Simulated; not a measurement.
# BH− (doublet): trial inputs and their diagnosis at distance B1–H2 = 2.354 Å

2 inputs are run for BH− (doublet) as typed; the log has to tell whether the result can be used and what must change.

The runs use an electronic-structure code, Gaussian basis; the settings change from run to run.

17 further runs of the same task are left out: 14 that didn't finish, 3 set aside as unsound or not needed.

### 1 The geometry

The geometry derives from a PBE0/def2-TZVPD stationary point (not a proven minimum). One bond is set to the value named and the two fragments are kept rigid.

2 atoms, charge -1, spin multiplicity 2.

Atoms are counted from 1 here; the program's logs count them from 0.

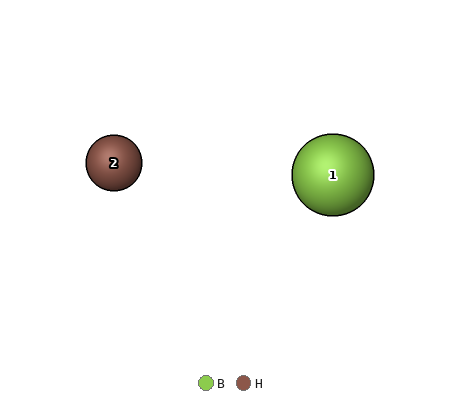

The structure; boron green, hydrogen brown; atoms are numbered from 1 in the order of the file.

### 2 Input 1

The input, in.yaml:

```yaml
crystal:
  periodic: [false, false, false]
  atoms:
    - {symbol: B, position_ang: [0.000000, 0.000000, 0.000000]}
    - {symbol: H, position_ang: [0.000000, 0.000000, 2.354000]}
basis:
  gaussian: {orbitals: aug-cc-pVDZ}
total_charge: -1
magnetization: {spin_polarized: false, initial_magnetization: 1}
correlation: {active_space: {ras: {orbitals: [2, 1, 28], electrons: 2, max_holes: 2, max_particles: 2}, fixed_orbitals: true}}
```

Command:

```
> dft run in.yaml --threads 1 --pin off --events-out ev --progress --plain --max-ram 2393MiB
```

The log of the run:

```text
Functional definition: HF
  name "HF"
  cite "Fock, Z. Phys. 61, 126 (1930) doi:10.1007/BF01340294"
  parent pbe
  exchange = exact_x
  correlation = 0
313 factors; integrals over basis functions are off by at most 8.9e-4 eV
mean field evaluation 1: about -678.2146 eV, gradient 1.3e1 eV
mean field evaluation 2: about -678.2150 eV, gradient 1.3e1 eV
mean field evaluation 4: about -681.2185 eV, gradient 3.2e0 eV
mean field evaluation 8: about -681.4513 eV, gradient 1.9e-1 eV
mean field evaluation 16: about -679.5341 eV, gradient 2.2e-1 eV
mean field evaluation 32: about -680.2071 eV, gradient 1.8e-5 eV
mean field evaluation 64: about -679.7832 eV, gradient 1.6e0 eV
mean field evaluation 96: about -681.3626 eV, gradient 2.4e0 eV
mean field -681.45265042 eV, -25.0429229978 hartree, gradient 5.9e-6 eV, S^2 0.750000; 10 other end points of the search recorded, 0 dependent functions left out
reference -681.45265042 eV, -25.0429229978 hartree; 4, 3 occupied and 28, 29 virtual orbitals, 313 factors
Error: 2 electrons in 31 orbitals form no window around the highest filled level of the reference
```

It took 0.24 s on 1 thread of Arm Neoverse V2, shared host.

Diagnosis: The run stopped with an error. The electron count of the restricted space is wrong. Cure: count the correlated electrons again.

### 3 Input 2

The input, in.yaml:

```yaml
crystal:
  periodic: [false, false, false]
  atoms:
    - {symbol: B, position_ang: [0.000000, 0.000000, 0.000000]}
    - {symbol: H, position_ang: [0.000000, 0.000000, 2.354000]}
basis:
  gaussian: {orbitals: aug-cc-pVDZ}
total_charge: -1
correlation: {method: sc_nevpt2, electrons: valence, active_space: {window: {electrons: 3, orbitals: 3}}}
magnetization: {spin_polarized: true, initial_magnetization: 1}
```

The command is unchanged.

The log of the run:

```text
Error: invalid value for `correlation.active_space`: it starts from restricted Hartree–Fock orbitals; set hamiltonian.xc: hf without magnetization.spin_polarized
```

Run time: 0.03 s. Hardware: 1 thread of Arm Neoverse V2, shared host.

Diagnosis: The run was refused. An active space is asked on unrestricted orbitals. To mend it, drop spin_polarized: true.

### 4 How the runs ended

```tsv
input	level	ended	cause	time
1	CISD/aug-cc-pVDZ	stopped by an error	the electron count of the restricted space is wrong	0.24 s
2	NEVPT2(3,3)/aug-cc-pVDZ	refused	an active space is asked on unrestricted orbitals	0.03 s
```

1 stopped by an error, 1 refused.
